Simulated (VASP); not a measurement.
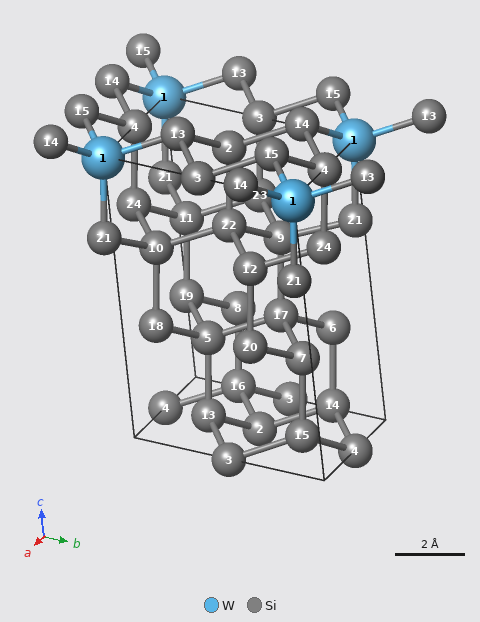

Figure 1. The input geometry (ball-and-stick view of the reduced cell, seen slightly off an axis; bonded neighbours outside the cell are drawn too; atoms are numbered from 1 in the order of the input).

## WSi$_{23}$: single-point calculation (part 1 of 3)

The run: single-point calculation of WSi$_{23}$ (defect cell, 24 atoms in the cell). Method and program: Kohn-Sham DFT of a periodic cell, PBEsol, DFT+U, VASP PAW PBE potentials, recommended, spin-polarised (VASP 6.6.1).

The structure derives from an entry of the Crystallography Open Database.

INCAR
```
PREC = Accurate ; ENCUT = 350
EDIFF = 1E-5 ; ISMEAR = 0
SIGMA = 0.03 ; LREAL = Auto
LASPH = True ; NELM = 120
ALGO = Normal ; ISIF = 2
LWAVE = False ; LCHARG = False
ISPIN = 2 ; MAGMOM = 2 0 0 0 0 0 0 0 0 0 0 0 0 0 0 0 0 0 0 0 0 0 0 0
LORBIT = 11 ; NUPDOWN = 2
LMAXMIX = 4 ; LDAU = True
LDAUTYPE = 2 ; LDAUL = 2 -1
LDAUU = 2 0 ; LDAUJ = 0 0
LDAUPRINT = 1 ; GGA = PS
NBANDS = 75 ; ISYM = 0
```

KPOINTS
```
Automatic mesh
0
Gamma
  2 3 3
```

POSCAR
```
Si23W                                   
1.0
    0.0000000000      8.1555000000      8.1555000000
    5.4370000000      0.0000000000      5.4370000000
    5.4370000000      5.4370000000      0.0000000000
  W               Si            
     1    23
Direct
     0.9948174162062781    0.0007493755180553    0.0016071778648563
     0.9991296078088486    0.9978205752653285    0.5020510261892118
     0.9985592343050458    0.5015678871703616    0.9983110785974573
     0.9981337572704694    0.5012896499868432    0.5025573813308984
     0.3340272782565064    0.0018410954895630    0.9990538603654371
     0.3382059486409186    0.9988503729631398    0.4953947190361815
     0.3376015367942089    0.4980406016992482    0.9967877269312259
     0.3319692704957028    0.5011870612403608    0.4995366633567961
     0.6691610332752440    0.9983276627241744    0.9962484446453295
     0.6647721994984527    0.9992916638954570    0.5048480478266456
     0.6634437951010573    0.5073696799541446    0.9982115634269417
     0.6662380847459690    0.5003778308752120    0.4987118852468063
     0.0856645285215685    0.1251057265302743    0.1254017607729103
     0.0889569121038224    0.1241061131869970    0.6177605755166350
     0.0883359385722695    0.6165700669255112    0.1253694564725786
     0.0827559626433121    0.6248723454945482    0.6253405527690986
     0.4203340292534485    0.1238201106165673    0.1212304935033938
     0.4151989684168425    0.1269280976356660    0.6257410347666642
     0.4140160300572604    0.6288160491685303    0.1252967371685129
     0.4167870664990793    0.6249711867008259    0.6227806552297797
     0.7384246778406827    0.1333809749550203    0.1307873795698679
     0.7505110466688478    0.1263388360472167    0.6230418505286336
     0.7499430953174062    0.6249495820935863    0.1248023356022280
     0.7487265817067588    0.6251664538633807    0.6242285932819177
```

Machine: 1 thread of AMD EPYC (Zen 3), 1656 GiB of memory available, shared host.

Launch command:
```bash
cat potpaw_PBE.64/W_sv/POTCAR potpaw_PBE.64/Si/POTCAR > POTCAR
mpirun -np 1 vasp_std > vasp.out
```

OSZICAR
```
N       E                     dE             d eps       ncg     rms          rms(c)
DAV:   1     0.271546924561E+03    0.27155E+03   -0.33342E+04  3200   0.887E+02
DAV:   2    -0.118308731275E+03   -0.38986E+03   -0.36867E+03  3564   0.180E+02
DAV:   3    -0.142325601486E+03   -0.24017E+02   -0.23489E+02  3765   0.411E+01
DAV:   4    -0.142901808119E+03   -0.57621E+00   -0.57207E+00  3792   0.708E+00
DAV:   5    -0.142915555167E+03   -0.13747E-01   -0.13727E-01  3808   0.107E+00    0.234E+01
DAV:   6    -0.140861596495E+03    0.20540E+01   -0.10197E+01  3816   0.814E+00    0.116E+01
DAV:   7    -0.140119315839E+03    0.74228E+00   -0.39202E+00  3896   0.684E+00    0.754E+00
DAV:   8    -0.139812565195E+03    0.30675E+00   -0.95544E-01  3480   0.273E+00    0.182E+00
DAV:   9    -0.139813486859E+03   -0.92166E-03   -0.15668E-01  3600   0.105E+00    0.637E-01
DAV:  10    -0.139813410772E+03    0.76087E-04   -0.83179E-03  3744   0.250E-01    0.289E-01
DAV:  11    -0.139813753379E+03   -0.34261E-03   -0.18349E-03  3600   0.112E-01    0.144E-01
DAV:  12    -0.139814075804E+03   -0.32242E-03   -0.35536E-04  3568   0.541E-02    0.765E-02
DAV:  13    -0.139814115241E+03   -0.39438E-04   -0.66339E-05  3624   0.243E-02    0.356E-02
DAV:  14    -0.139814125802E+03   -0.10561E-04   -0.13473E-05  2416   0.114E-02    0.651E-03
DAV:  15    -0.139814126245E+03   -0.44309E-06   -0.16953E-06  2024   0.438E-03
   1 F= -.13981413E+03 E0= -.13981413E+03  d E =-.913430E-12  mag=     2.0000
```

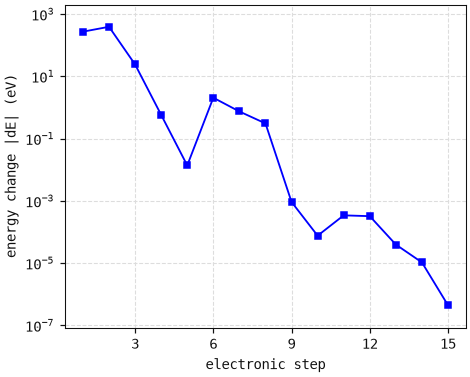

Figure 2. Convergence of the self-consistent field: energy change |dE| against the electronic step. It takes 15 electronic steps. The density is held fixed in the first few steps, and dE rises again when its update begins.

Parts of OUTCAR
```
PREC = Accurate
   ENCUT = 350
   EDIFF = 1E-5
   ISMEAR = 0
   LREAL = Auto
   LASPH = True
   NELM = 120
   ISIF = 2
   ISPIN = 2
   LORBIT = 11
   NUPDOWN = 2
   GGA = PS
   ISYM = 0

 ion  position               nearest neighbor table
   1  0.995  0.001  0.002-  14 2.41  15 2.41  13 2.41  21 2.41
   2  0.999  0.998  0.502-  16 2.34  22 2.34  13 2.37  14 2.37
   3  0.999  0.502  0.998-  23 2.34  16 2.34  13 2.36  15 2.37
   4  0.998  0.501  0.503-  16 2.34  24 2.35  15 2.37  14 2.37
   5  0.334  0.002  0.999-  13 2.34  19 2.34  18 2.34  17 2.35
   6  0.338  0.999  0.495-  14 2.35  20 2.35  18 2.35  17 2.35
   7  0.338  0.498  0.997-  15 2.35  19 2.35  20 2.35  17 2.35
   8  0.332  0.501  0.500-  16 2.35  19 2.35  18 2.35  20 2.35
   9  0.669  0.998  0.996-  22 2.34  17 2.34  23 2.34  21 2.35
  10  0.665  0.999  0.505-  22 2.35  24 2.35  21 2.35  18 2.35
  11  0.663  0.507  0.998-  23 2.35  24 2.35  19 2.35  21 2.35
  12  0.666  0.500  0.499-  23 2.35  24 2.35  22 2.35  20 2.35
  13  0.086  0.125  0.125-   5 2.34   3 2.36   2 2.37   1 2.41
  14  0.089  0.124  0.618-   6 2.35   2 2.37   4 2.37   1 2.41
  15  0.088  0.617  0.125-   7 2.35   3 2.37   4 2.37   1 2.41
  16  0.083  0.625  0.625-   2 2.34   3 2.34   4 2.34   8 2.35
  17  0.420  0.124  0.121-   9 2.34   5 2.35   6 2.35   7 2.35
  18  0.415  0.127  0.626-   5 2.34   6 2.35   8 2.35  10 2.35
  19  0.414  0.629  0.125-   5 2.34   7 2.35  11 2.35   8 2.35
  20  0.417  0.625  0.623-   6 2.35   7 2.35  12 2.35   8 2.35
  21  0.738  0.133  0.131-   9 2.35  11 2.35  10 2.35   1 2.41
  22  0.751  0.126  0.623-   2 2.34   9 2.34  10 2.35  12 2.35
  23  0.750  0.625  0.125-   3 2.34   9 2.34  12 2.35  11 2.35
  24  0.749  0.625  0.624-  12 2.35  11 2.35   4 2.35  10 2.35

IMPORTANT INFORMATION: All symmetrisations will be switched off!
NOSYMM: (Re-)initialisation of all symmetry stuff for point group C_1.

----------------------------------------------------------------------------------------

                                     Primitive cell

  volume of cell :     482.1690

  direct lattice vectors                    reciprocal lattice vectors
     0.000000000  8.155500000  8.155500000    -0.061308320  0.061308320  0.061308320
     5.437000000  0.000000000  5.437000000     0.091962479 -0.091962479  0.091962479
     5.437000000  5.437000000  0.000000000     0.091962479  0.091962479 -0.091962479

  length of vectors
    11.533618708  7.689079139  7.689079139     0.106189124  0.159283687  0.159283687

  position of ions in fractional coordinates (direct lattice)
     0.994817416  0.000749376  0.001607178
     0.999129608  0.997820575  0.502051026
     0.998559234  0.501567887  0.998311079
     0.998133757  0.501289650  0.502557381
     0.334027278  0.001841095  0.999053860
     0.338205949  0.998850373  0.495394719
     0.337601537  0.498040602  0.996787727
     0.331969270  0.501187061  0.499536663
     0.669161033  0.998327663  0.996248445
     0.664772199  0.999291664  0.504848048
     0.663443795  0.507369680  0.998211563
     0.666238085  0.500377831  0.498711885
     0.085664529  0.125105727  0.125401761
     0.088956912  0.124106113  0.617760576
     0.088335939  0.616570067  0.125369456
     0.082755963  0.624872345  0.625340553
     0.420334029  0.123820111  0.121230494
     0.415198968  0.126928098  0.625741035
     0.414016030  0.628816049  0.125296737
     0.416787066  0.624971187  0.622780655
     0.738424678  0.133380975  0.130787380
     0.750511047  0.126338836  0.623041851
     0.749943095  0.624949582  0.124802336
     0.748726582  0.625166454  0.624228593

  ion indices of the primitive-cell ions
   primitive index   ion index
                 1           1
                 2           2
                 3           3
                 4           4
                 5           5
                 6           6
                 7           7
                 8           8
                 9           9
                10          10
                11          11
                12          12
                13          13
                14          14
                15          15
                16          16
                17          17
                18          18
                19          19
                20          20
                21          21
                22          22
                23          23
                24          24

----------------------------------------------------------------------------------------

 KPOINTS: Automatic mesh

Automatic generation of k-mesh.
 Grid dimensions read from file:
 generate k-points for:    2    3    3

 Generating k-lattice:

  Cartesian coordinates                     Fractional coordinates (reciprocal lattice)
    -0.030654160  0.030654160  0.030654160     0.500000000  0.000000000  0.000000000
     0.030654160 -0.030654160  0.030654160     0.000000000  0.333333333  0.000000000
     0.030654160  0.030654160 -0.030654160     0.000000000  0.000000000  0.333333333

  Length of vectors
     0.053094562  0.053094562  0.053094562

  Shift w.r.t. Gamma in fractional coordinates (k-lattice)
     0.000000000  0.000000000  0.000000000

 WARNING: IBZKPT: internal override: KBLOWUP is changed to .FALSE.
      ... skipping the blow-up phase ...

 Subroutine IBZKPT returns following result:
 ===========================================

 Found     10 irreducible k-points:

 Following reciprocal coordinates:
            Coordinates               Weight
  0.000000  0.000000  0.000000      1.000000
  0.500000  0.000000  0.000000      1.000000
  0.000000  0.333333  0.000000      2.000000
  0.500000  0.333333  0.000000      2.000000
  0.000000  0.000000  0.333333      2.000000
  0.500000  0.000000  0.333333      2.000000
  0.000000  0.333333  0.333333      2.000000
  0.500000  0.333333  0.333333      2.000000
  0.000000 -0.333333  0.333333      2.000000
  0.500000 -0.333333  0.333333      2.000000
   k-points           NKPTS =     10   k-points in BZ     NKDIM =     10   number of bands    NBANDS=     75
   number of dos      NEDOS =    301   number of ions     NIONS =     24
   total plane-waves  NPLWV = 161280
   dimension x,y,z NGX =    70 NGY =   48 NGZ =   48
   dimension x,y,z NGXF=   140 NGYF=   96 NGZF=   96
   ions per type =               1  23
   NGX,Y,Z   is equivalent  to a cutoff of  10.09, 10.38, 10.38 a.u.
   NGXF,Y,Z  is equivalent  to a cutoff of  20.18, 20.76, 20.76 a.u.
 SYSTEM =  unknown system
   PREC   = accura    normal or accurate (medium, high low for compatibility)
   ISTART =      0    job   : 0-new  1-cont  2-samecut
   ICHARG =      2    charge: 1-file 2-atom 10-const
   ISPIN  =      2    spin polarized calculation?
   LNONCOLLINEAR =      F non collinear calculations
   LSORBIT =      F    spin-orbit coupling
   LASPH  =      T    aspherical Exc in radial PAW
   ENCUT  =  350.0 eV  25.72 Ry    5.07 a.u.  17.59 11.73 11.73*2*pi/ulx,y,z
   NELM   =    120;   NELMIN=  2; NELMDL= -5     # of ELM steps
   EDIFF  = 0.1E-04   stopping-criterion for ELM
   LREAL  =      T    real-space projection
   EDIFFG = 0.1E-03   stopping-criterion for IOM
   NSW    =      0    number of steps for IOM
   IBRION =     -1    ionic relax: 0-MD 1-quasi-New 2-CG
   NFREE  =      0    steps in history (QN), initial steepest desc. (CG)
   ISIF   =      2    stress and relaxation
   ISYM   =      0    0-nonsym 1-usesym 2-fastsym
   POTIM  = 0.5000    time-step for ionic-motion
   TEBEG  =    0.0;   TEEND  =   0.0 temperature during run
   PSTRESS=    0.0 pullay stress
   NELECT =     106.0000    total number of electrons
   NUPDOWN=       2.0000    fix difference up-down
   EMIN   =  10.00;   EMAX   =-10.00  energy-range for DOS
   EFERMI =   0.00;   METHOD = LEGACY
   ISMEAR =     0;   SIGMA  =   0.03  broadening in eV -4-tet -1-fermi 0-gaus
   EFERMI_NEDOS =   21; number of points for ismear=-14 and -15
   IALGO  =     38    algorithm
   IMIX   =      4    mixing-type and parameters
     AMIX     =   0.40;   BMIX     =  1.00
     AMIX_MAG =   1.60;   BMIX_MAG =  1.00
  volume/ion in A,a.u.               =      20.09       135.58
  Fermi-wavevector in a.u.,A,eV,Ry     =   0.988046  1.867136 13.282474  0.976234
  Thomas-Fermi vector in A             =   2.119544
   LORBIT       =     11    0 simple, 1 ext, 2 COOP (PROOUT), +10 PAW based schemes
 LDA+U is selected, type is set to LDAUTYPE =  2
   angular momentum for each species LDAUL =     2   -1
   U (eV)           for each species LDAUU =   2.0  0.0
   J (eV)           for each species LDAUJ =   0.0  0.0
   GGA     = PS    functional components
   LHFCALC =     F    Hartree Fock is set to
   AEXX    =    0.0000 exact exchange contribution
   IVDW    =     0    specifies the selected vdW correction
   LEPSILON=     F    determine dielectric tensor
   LRPA    =     F    only Hartree local field effects (RPA)
 spin polarized calculation
 Gauss-broadening in eV      SIGMA  =   0.03
  energy-cutoff  :      350.00
  volume of cell :      482.17
 maximum number of plane-waves:      7219
   NGX = 35   NGY = 23   NGZ = 23

atom =   1  type =  1  l = 2

 onsite density matrix

spin component  1

  0.4200  0.0048 -0.0154 -0.0077  0.0013
  0.0048  0.4200 -0.0008  0.0050  0.0054
 -0.0154 -0.0008  0.5893  0.0040  0.0000
 -0.0077  0.0050  0.0040  0.4198  0.0135
  0.0013  0.0054  0.0000  0.0135  0.5888

spin component  2

  0.3367 -0.0005  0.0227  0.0013  0.0002
 -0.0005  0.3335  0.0017 -0.0005 -0.0079
  0.0227  0.0017  0.0610 -0.0084 -0.0008
  0.0013 -0.0005 -0.0084  0.3364 -0.0192
  0.0002 -0.0079 -0.0008 -0.0192  0.0623

 occupancies and eigenvectors

  o =  0.0582  v =  0.0000  0.0000  0.0000  0.0000  0.0000  0.0725 -0.0077 -0.8819 -0.0589 -0.4621      0.0000  0.0000  0.0000  0.0000  0.0000  0.0000  0.0000  0.0000  0.0000  0.0000
  o =  0.0614  v =  0.0000  0.0000  0.0000  0.0000  0.0000 -0.0375 -0.0288  0.4633 -0.0473 -0.8837      0.0000  0.0000  0.0000  0.0000  0.0000  0.0000  0.0000  0.0000  0.0000  0.0000
  o =  0.3337  v =  0.0000  0.0000  0.0000  0.0000  0.0000 -0.0822 -0.9959 -0.0139  0.0205  0.0276      0.0000  0.0000  0.0000  0.0000  0.0000  0.0000  0.0000  0.0000  0.0000  0.0000
  o =  0.3376  v =  0.0000  0.0000  0.0000  0.0000  0.0000  0.5156 -0.0593  0.0676 -0.8499  0.0611      0.0000  0.0000  0.0000  0.0000  0.0000  0.0000  0.0000  0.0000  0.0000  0.0000
  o =  0.3389  v =  0.0000  0.0000  0.0000  0.0000  0.0000  0.8490 -0.0610  0.0533  0.5210 -0.0340      0.0000  0.0000  0.0000  0.0000  0.0000  0.0000  0.0000  0.0000  0.0000  0.0000
  o =  0.4076  v =  0.6211 -0.4775  0.0371  0.6193 -0.0362  0.0000  0.0000  0.0000  0.0000  0.0000      0.0000  0.0000  0.0000  0.0000  0.0000  0.0000  0.0000  0.0000  0.0000  0.0000
  o =  0.4234  v =  0.3183  0.8776  0.0253  0.3524 -0.0601  0.0000  0.0000  0.0000  0.0000  0.0000      0.0000  0.0000  0.0000  0.0000  0.0000  0.0000  0.0000  0.0000  0.0000  0.0000
  o =  0.4259  v =  0.7103  0.0232  0.0839 -0.6966  0.0515  0.0000  0.0000  0.0000  0.0000  0.0000      0.0000  0.0000  0.0000  0.0000  0.0000  0.0000  0.0000  0.0000  0.0000  0.0000
  o =  0.5900  v = -0.0312 -0.0348  0.2893 -0.0686 -0.9536  0.0000  0.0000  0.0000  0.0000  0.0000      0.0000  0.0000  0.0000  0.0000  0.0000  0.0000  0.0000  0.0000  0.0000  0.0000
  o =  0.5909  v =  0.0857 -0.0038 -0.9525 -0.0487 -0.2881  0.0000  0.0000  0.0000  0.0000  0.0000      0.0000  0.0000  0.0000  0.0000  0.0000  0.0000  0.0000  0.0000  0.0000  0.0000

 number of electron     106.0000000 magnetization       2.0000000

 Free energy of the ion-electron system (eV)
  ---------------------------------------------------
  ext. energy  EPLUGINS =         0.00000000
  ---------------------------------------------------
  free energy    TOTEN  =      -139.81412624 eV

  energy without entropy =     -139.81412624  energy(sigma->0) =     -139.81412624

 E-fermi :   5.6805     XC(G=0):  -9.6515     alpha+bet :-12.0400

 val. band max:        5.6094644308   @ k =   0.5000   0.3333   0.0000
 cond. band min:       5.8149068095   @ k =   0.5000   0.0000   0.0000
 fundamental gap:      0.2054423786
 Fermi energy:         5.8408489236

 spin component 1
```

Time and hardware: the PBEsol+U single point behind this (24 atoms in its input) took 15 min of wall time on one MPI rank of AMD EPYC 7R13 (Zen 3). The machine was shared with other jobs.
